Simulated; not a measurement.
Single-point calculation, with input and output: EuZn2Si2 (part 1 of 2)

- system: EuZn2Si2 (I4/mmm, 20 atoms in the cell)
- method: DFT, PBEsol, plane waves, PAW, spin-polarised

The structure derives from a Materials Project entry. Figures and captions count atoms from 1; the log counts them from 0 in places.

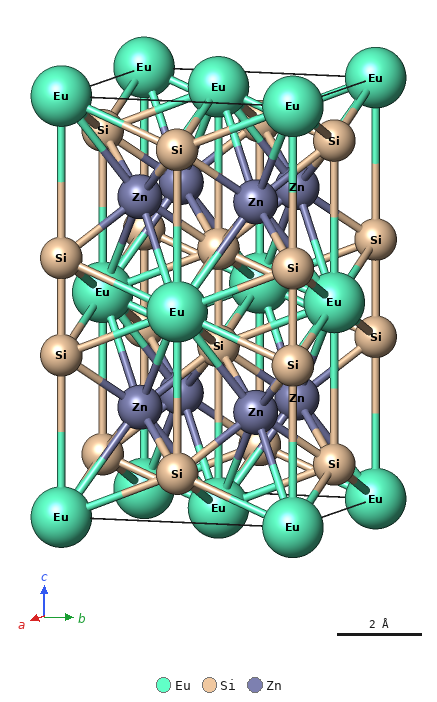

Figure 1. The input geometry (ball-and-stick view of the cell of the calculation, seen slightly off an axis). An atom can appear more than once, as a periodic image.

Input file:
```yaml
crystal:
  lattice:
    - [4.1531681001, 4.1531681001, 0.0]
    - [4.1531681001, -4.1531681001, 0.0]
    - [0.0, 0.0, -10.1345946956]
  atoms:
    - { symbol: Eu, position: [0.5, 0.5, 0.0], spin: 7.37 }
    - { symbol: Eu, position: [0.5, 0.0, 0.5], spin: 7.37 }
    - { symbol: Eu, position: [0.0, 0.0, 0.0], spin: 7.37 }
    - { symbol: Eu, position: [0.0, 0.5, 0.5], spin: 7.37 }
    - { symbol: Si, position: [0.0, 0.5, 0.8845495027] }
    - { symbol: Si, position: [0.0, 0.0, 0.3845495027] }
    - { symbol: Si, position: [0.5, 0.0, 0.8845495027] }
    - { symbol: Si, position: [0.5, 0.5, 0.3845495027] }
    - { symbol: Si, position: [0.0, 0.5, 0.1154504973] }
    - { symbol: Si, position: [0.0, 0.0, 0.6154504973] }
    - { symbol: Si, position: [0.5, 0.0, 0.1154504973] }
    - { symbol: Si, position: [0.5, 0.5, 0.6154504973] }
    - { symbol: Zn, position: [0.25, 0.75, 0.25] }
    - { symbol: Zn, position: [0.25, 0.25, 0.75] }
    - { symbol: Zn, position: [0.75, 0.25, 0.25] }
    - { symbol: Zn, position: [0.75, 0.75, 0.75] }
    - { symbol: Zn, position: [0.25, 0.25, 0.25] }
    - { symbol: Zn, position: [0.25, 0.75, 0.75] }
    - { symbol: Zn, position: [0.75, 0.75, 0.25] }
    - { symbol: Zn, position: [0.75, 0.25, 0.75] }
basis:
  ecutwfc: 420
  xc_grid: 2
kpoints:
  mp_grid: { grid: [4, 4, 2], shift: [0.5, 0.5, 0.5] }
hamiltonian:
  xc: pbesol
scf:
  occupations: { method: tetrahedron }
  lower_state_search: "off"
output:
  forces: true
  eigenvalues: true
  stress: true
magnetization:
  spin_polarized: true
```

Machine: 8 threads of Arm Neoverse V2, 24 GiB of memory available, shared host.

Command:
```bash
dft run input.yaml --threads 8 --pin off --max-ram 14336MiB --backend cpu --events-out ev --progress --plain --runs-dir out
```

Output:
```
Warning: output.forces, output.stress, relax.cell or npt_langevin: where a Kohn–Sham band that disperses or a degenerate level is filled in part under the method tetrahedron, the forces or the stress that this run publishes need not agree with its energy (scf.occupations.method in the input reference, under Limitations); prefer a smearing scheme for the forces or the stress
band count auto-derived: 139 (N_el = 196.0; filled up to band 98; 136 by the electrons, moments and atoms)
Engine: dft, aarch64-unknown-linux-gnu
Pseudopotentials: kind: paw
Pseudopotential: Eu, paw, valence charge 17, recommended cutoff 420 eV (normal), Eu.paw
Pseudopotential: Si, paw, valence charge 4, recommended cutoff 420 eV (normal), Si.paw
Pseudopotential: Zn, paw, valence charge 12, recommended cutoff 420 eV (normal), Zn.paw
Functional definition: PBEsol
  exchange = pbesol_x
  correlation = pbesol_c
Crystal: 20 atoms, lattice volume = 349.619 Å³
Basis set: ecut = 420 eV, 6797 PW (Γ), exchange–correlation on 80×80×144 points (8 copies of the dense FFT grid, shifted against one another)
Bands: 139, of which v1, the nominal top of the filled ones, is band 98 counted from 1 (97 counted from 0)
Symmetry: 64 space group operations
Space group: I4/mmm (ITA 139), of the structure as read, at distance tolerance 7.0e-5 Å
Magnetic group: BNS 139.531 (UNI 1191), of the structure as read, at distance tolerance 7.0e-5 Å
k-points: 3 of 32
Non-local potential: Eu, projectors of the file, l = 0: 3, l = 1: 2, l = 2: 2, l = 3: 3
Non-local potential: Si, projectors of the file, l = 0: 2, l = 1: 2, l = 2: 2
Non-local potential: Zn, projectors of the file, l = 0: 2, l = 1: 2, l = 2: 3, l = 3: 1
PAW form: soft (Blöchl's): semilocal exchange-correlation on the pseudo side does not see the compensation charge
PAW frozen core: Eu, regenerated for the run's functional, and the local potential with it (the file was generated under x = pbe(κ = 0.804, μ = 0.2195149727645171), c = pbe(β = 0.06672455060314922))
PAW frozen core: Si, regenerated for the run's functional, and the local potential with it (the file was generated under x = pbe(κ = 0.804, μ = 0.2195149727645171), c = pbe(β = 0.06672455060314922))
PAW frozen core: Zn, regenerated for the run's functional, and the local potential with it (the file was generated under x = pbe(κ = 0.804, μ = 0.2195149727645171), c = pbe(β = 0.06672455060314922))
PAW one-centre angular grid: Eu, 590 points (default); XC on 64 Gauss nodes
PAW one-centre angular grid: Si, 110 points (default); XC on 64 Gauss nodes
PAW one-centre angular grid: Zn, 590 points (default); XC on 64 Gauss nodes
Initial density: superposition of atomic densities (chi_scale 0.1, normalization cell)
Starting moments: Σ|m| = 29.48 μB on 4 of 20 sites
Initial wavefunctions: pseudopotential atomic-orbital guess
Functional: x = pbesol(κ = 0.804, μ = 0.12345679012345678), c = pbesol(β = 0.046)
SCF iter   1: F=—  HF=-65883.436325 eV  |F-HF|=—  |Δ(HF+E_count)|=         —  Δρ=2.09e-1 (↑2.09e-1 ↓1.59e-1)  dr2=3.74e1  dr2_m=1.04e2  M=29.217 μB ∫|m|=30.123 μB  β_m=1.00  ethr=3.10e-3  ⟨swp⟩=6.3  Hψ=3628  notcnv=0  defer=11
preconditioner: auto → Kerker (q_TF=auto, 2.477 Å⁻¹)  [metal: no gap  n_scr=106 (ndim 8)  ℏωp=27.2 eV  f_vac=0.000]
spin=Collinear: Kerker preconditioning applied to the charge; magnetization (m = ρ↑ − ρ↓) channel mixes plain (no charge-response kernel on spin).
SCF iter   2: F=—  HF=-65861.347520 eV  |F-HF|=—  |Δ(HF+E_count)|=    2.21e1  Δρ=2.25e-2 (↑2.25e-2 ↓2.05e-2)  dr2=6.35e0  dr2_m=8.50e-1  M=28.039 μB ∫|m|=28.828 μB  β_m=1.00  ethr=3.10e-3  ⟨swp⟩=3.7  Hψ=2081  notcnv=0  defer=128
SCF iter   3: F=—  HF=-65865.385205 eV  |F-HF|=—  |Δ(HF+E_count)|=    4.04e0  Δρ=1.35e-2 (↑1.35e-2 ↓9.54e-3)  dr2=3.63e0  dr2_m=6.91e-2  M=28.075 μB ∫|m|=28.792 μB  β_m=1.00  ethr=3.10e-3  ⟨swp⟩=2.0  Hψ=1061  notcnv=0  defer=133
SCF iter   4: F=—  HF=-65876.125778 eV  |F-HF|=—  |Δ(HF+E_count)|=    1.07e1  Δρ=3.39e-2 (↑3.39e-2 ↓4.52e-3)  dr2=3.25e0  dr2_m=1.06e0  M=27.225 μB ∫|m|=27.774 μB  β_m=0.30  ethr=1.85e-3  ⟨swp⟩=5.0  Hψ=2268  notcnv=0  defer=140
SCF iter   5: F=—  HF=-65880.519403 eV  |F-HF|=—  |Δ(HF+E_count)|=    4.39e0  Δρ=4.36e-3 (↑4.36e-3 ↓3.91e-3)  dr2=1.03e-1  dr2_m=1.56e-2  M=27.835 μB ∫|m|=28.444 μB  β_m=1.00  ethr=1.66e-3  ⟨swp⟩=2.3  Hψ=1410  notcnv=0  defer=135
SCF iter   6: F=—  HF=-65883.375740 eV  |F-HF|=—  |Δ(HF+E_count)|=    2.86e0  Δρ=4.80e-3 (↑4.80e-3 ↓2.83e-3)  dr2=1.21e-1  dr2_m=1.04e-2  M=27.970 μB ∫|m|=28.583 μB  β_m=1.00  ethr=5.23e-5  ⟨swp⟩=3.7  Hψ=1484  notcnv=0  defer=135
SCF iter   7: F=—  HF=-65884.630813 eV  |F-HF|=—  |Δ(HF+E_count)|=    1.26e0  Δρ=1.28e-3 (↑1.08e-3 ↓1.28e-3)  dr2=8.02e-3  dr2_m=2.51e-3  M=27.884 μB ∫|m|=28.491 μB  β_m=0.30  ethr=5.23e-5  ⟨swp⟩=4.7  Hψ=1597  notcnv=0  defer=135
SCF iter   8: F=—  HF=-65885.094888 eV  |F-HF|=—  |Δ(HF+E_count)|=   4.64e-1  Δρ=1.33e-3 (↑1.20e-3 ↓1.33e-3)  dr2=8.43e-3  dr2_m=2.41e-3  M=27.896 μB ∫|m|=28.500 μB  β_m=1.00  ethr=4.09e-6  ⟨swp⟩=4.2  Hψ=1675  notcnv=0  defer=139
SCF iter   9: F=—  HF=-65885.332866 eV  |F-HF|=—  |Δ(HF+E_count)|=   2.38e-1  Δρ=1.25e-3 (↑1.25e-3 ↓4.95e-4)  dr2=2.90e-3  dr2_m=1.94e-3  M=27.871 μB ∫|m|=28.475 μB  β_m=0.30  ethr=4.09e-6  ⟨swp⟩=6.5  Hψ=1843  notcnv=0  defer=136
SCF iter  10: F=—  HF=-65885.433612 eV  |F-HF|=—  |Δ(HF+E_count)|=   1.01e-1  Δρ=5.41e-4 (↑5.41e-4 ↓4.48e-4)  dr2=2.63e-3  dr2_m=1.97e-4  M=27.903 μB ∫|m|=28.508 μB  β_m=1.00  ethr=1.48e-6  ⟨swp⟩=4.2  Hψ=1725  notcnv=0  defer=136
SCF iter  11: F=—  HF=-65885.489646 eV  |F-HF|=—  |Δ(HF+E_count)|=   5.60e-2  Δρ=1.87e-3 (↑1.87e-3 ↓1.57e-4)  dr2=1.04e-2  dr2_m=3.11e-3  M=27.866 μB ∫|m|=28.464 μB  β_m=0.30  ethr=1.34e-6  ⟨swp⟩=5.8  Hψ=1681  notcnv=0  defer=136
SCF iter  12: F=—  HF=-65885.513203 eV  |F-HF|=—  |Δ(HF+E_count)|=   2.36e-2  Δρ=6.25e-4 (↑6.25e-4 ↓9.40e-5)  dr2=1.30e-3  dr2_m=3.23e-4  M=27.881 μB ∫|m|=28.484 μB  β_m=1.00  ethr=1.34e-6  ⟨swp⟩=4.0  Hψ=1537  notcnv=0  defer=136
SCF iter  13: F=—  HF=-65885.527138 eV  |F-HF|=—  |Δ(HF+E_count)|=   1.39e-2  Δρ=2.01e-4 (↑1.07e-4 ↓2.01e-4)  dr2=3.53e-5  dr2_m=7.29e-5  M=27.894 μB ∫|m|=28.497 μB  β_m=1.00  ethr=6.63e-7  ⟨swp⟩=3.0  Hψ=1439  notcnv=0  defer=136
SCF iter  14: F=—  HF=-65885.532095 eV  |F-HF|=—  |Δ(HF+E_count)|=   4.96e-3  Δρ=2.41e-5 (↑2.41e-5 ↓1.78e-5)  dr2=8.25e-7  dr2_m=1.11e-6  M=27.896 μB ∫|m|=28.499 μB  β_m=0.30  ethr=1.80e-8  ⟨swp⟩=5.3  Hψ=1823  notcnv=0  defer=138
Mixer restart at iter 14: flushing history
spin-set hold released at iteration 14 (settled: charge residual and site-moment steps within their bounds): the magnetisation degrees of freedom join the quasi-Newton model from the next iteration; the mixer history was flushed
SCF iter  15: F=—  HF=-65885.535237 eV  |F-HF|=—  |Δ(HF+E_count)|=   3.14e-3  Δρ=3.19e-5 (↑2.98e-5 ↓3.19e-5)  dr2=1.98e-6  dr2_m=2.50e-6  M=27.896 μB ∫|m|=28.499 μB  β_m=0.65  ethr=4.21e-10  ⟨swp⟩=5.5  Hψ=2537  notcnv=0  defer=147
SCF iter  16: F=—  HF=-65885.538625 eV  |F-HF|=—  |Δ(HF+E_count)|=   3.39e-3  Δρ=3.81e-4 (↑3.81e-4 ↓3.57e-5)  dr2=4.17e-4  dr2_m=1.36e-4  M=27.889 μB ∫|m|=28.491 μB  β_m=0.49  ethr=4.21e-10  ⟨swp⟩=6.5  Hψ=3060  notcnv=0  defer=152
SCF iter  17: F=—  HF=-65885.538470 eV  |F-HF|=—  |Δ(HF+E_count)|=   1.55e-4  Δρ=1.02e-4 (↑1.02e-4 ↓3.86e-5)  dr2=1.60e-5  dr2_m=1.56e-5  M=27.895 μB ∫|m|=28.496 μB  β_m=0.75  ethr=4.21e-10  ⟨swp⟩=5.8  Hψ=2038  notcnv=0  defer=148
SCF iter  18: F=—  HF=-65885.538530 eV  |F-HF|=—  |Δ(HF+E_count)|=   6.02e-5  Δρ=9.09e-5 (↑9.09e-5 ↓1.10e-5)  dr2=2.33e-5  dr2_m=8.04e-6  M=27.894 μB ∫|m|=28.496 μB  β_m=0.75  ethr=4.21e-10  ⟨swp⟩=4.0  Hψ=1555  notcnv=0  defer=140
SCF iter  19: F=—  HF=-65885.538493 eV  |F-HF|=—  |Δ(HF+E_count)|=   3.67e-5  Δρ=1.35e-6 (↑6.73e-7 ↓1.35e-6)  dr2=3.58e-9  dr2_m=2.52e-9  M=27.896 μB ∫|m|=28.498 μB  β_m=0.87  ethr=4.21e-10  ⟨swp⟩=4.7  Hψ=1772  notcnv=0  defer=142
SCF iter  20: F=-65885.538491 eV  HF=-65885.538491 eV  |F-HF|=3.76e-8  |Δ(HF+E_count)|=   2.16e-6  Δρ=3.09e-6 (↑3.09e-6 ↓5.98e-7)  dr2=3.83e-8  dr2_m=6.10e-9  M=27.896 μB ∫|m|=28.498 μB  ethr=1.83e-12  ⟨swp⟩=9.3  Hψ=4679  notcnv=0
the Fermi level stands where the interpolated count of states jumps: at 12.005064 eV it rises by 0.062500 electrons, of which the electron count takes 0.010592; the states there are filled in part, alike; this SCF's result reports no band edges (scf.occupations.method)
SCF 1 converged in 20 iterations: F = -65885.538491 eV  dr2 = 3.83e-8
  greatest PAW one-centre occupation: 1.000 electrons in one spin orbital (limit 2), on the Eu atom at site 3 (counted from 0), in its partial waves of l = 0
```

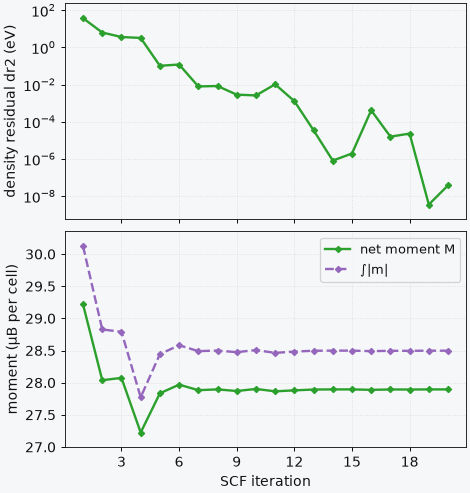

Figure 2. Convergence of the self-consistent field: density residual dr2 and magnetic moment against the SCF iteration. The residual falls unevenly and jumps up by a factor of two or more 4 times on the way down. The net moment goes from 29.2 to 27.9 μB per cell.

```
this state was not tested for a lower state beside it, because cold or Methfessel-Paxton smearing, or corrected tetrahedra, fill the levels in a way that the test cannot read (fill_not_monotonic; see scf.lower_state_search)
SCF converged after 20 iterations
Magnetization: 27.8962 μB (111.9481 up, 84.0519 down)
Absolute magnetization: 28.5213 μB (∫|ρ↑−ρ↓|, with the PAW one-centre terms)
Spin contamination: 0.3225 ħ² per cell (⟨S²⟩ above its minimum at these occupations)
Per-site moments (μB) at R_I (Å): [(6.724534300451433, 1.304009363435639), (6.724534300451433, 1.3040093634356391), (6.724534300451433, 1.304009363435639), (6.724534300451433, 1.3040093634356391), (-0.014289322386273747, 0.9652862979712936), (-0.014289322386271676, 0.965286297971294), (-0.01428932238627382, 0.9652862979712936), (-0.014289322386271612, 0.965286297971294), (-0.014289322386273737, 0.9652862979712936), (-0.014289322386273395, 0.965286297971294), (-0.014289322386273692, 0.9652862979712936), (-0.014289322386273317, 0.965286297971294), (-0.002278906424408939, 1.0247631680667668), (-0.0022789064244089444, 1.0247631680667668), (-0.0022789064244089106, 1.0247631680667668), (-0.002278906424408904, 1.0247631680667668), (-0.002278906424408918, 1.0247631680667668), (-0.0022789064244089084, 1.0247631680667668), (-0.0022789064244089097, 1.0247631680667668), (-0.0022789064244089405, 1.0247631680667668)]
Free energy (F): -65885.538491 eV
Harris-Foulkes:  -65885.538491 eV  (|F-HF|=3.76e-8)
Internal energy: -65885.535237 eV  (E = F + TS)
E sigma→0 (E₀):  -65885.538491 eV
Entropy (-TS):   -0.003254 eV (-0.163 meV/atom)
Fermi energy:    12.005064 eV
--- Per-component energies (eV) ---
  E_band       = 640.679098
  E_kinetic    = 2819.221243
  E_local      = -21411.003452  (includes V_loc(G=0)·N_el)
  E_nonlocal   = 6951.333632
  E_hartree    = 8957.975904
  E_xc         = -2257.870442
  E_vxc        = -1644.740133  (∫ρ·V_xc dr)
  E_paw        = -43408.892414  (= ΣΔE_a)
  E_vpaw       = -3990.057990  (= ΣTr[D̂ρ^β])
  E_aug_tail   = -0.002992  (compensation charges beyond the density's cutoff)
  E_ewald      = -17545.275366
  E_core_change = 8.978649  (= ΣΔE_core)
  E_smearing   = -0.003254  (= −TS)
  E_closure    = 0.000000  (closes the sum)
  Σ components = -65885.538491   (vs F -65885.538491, Δ=0.00e0)
```

The run behind this (20 atoms in its input) took 6 s of wall time on 8 threads of Arm Neoverse V2. The machine was shared, so the time is rough. The program was a development build.
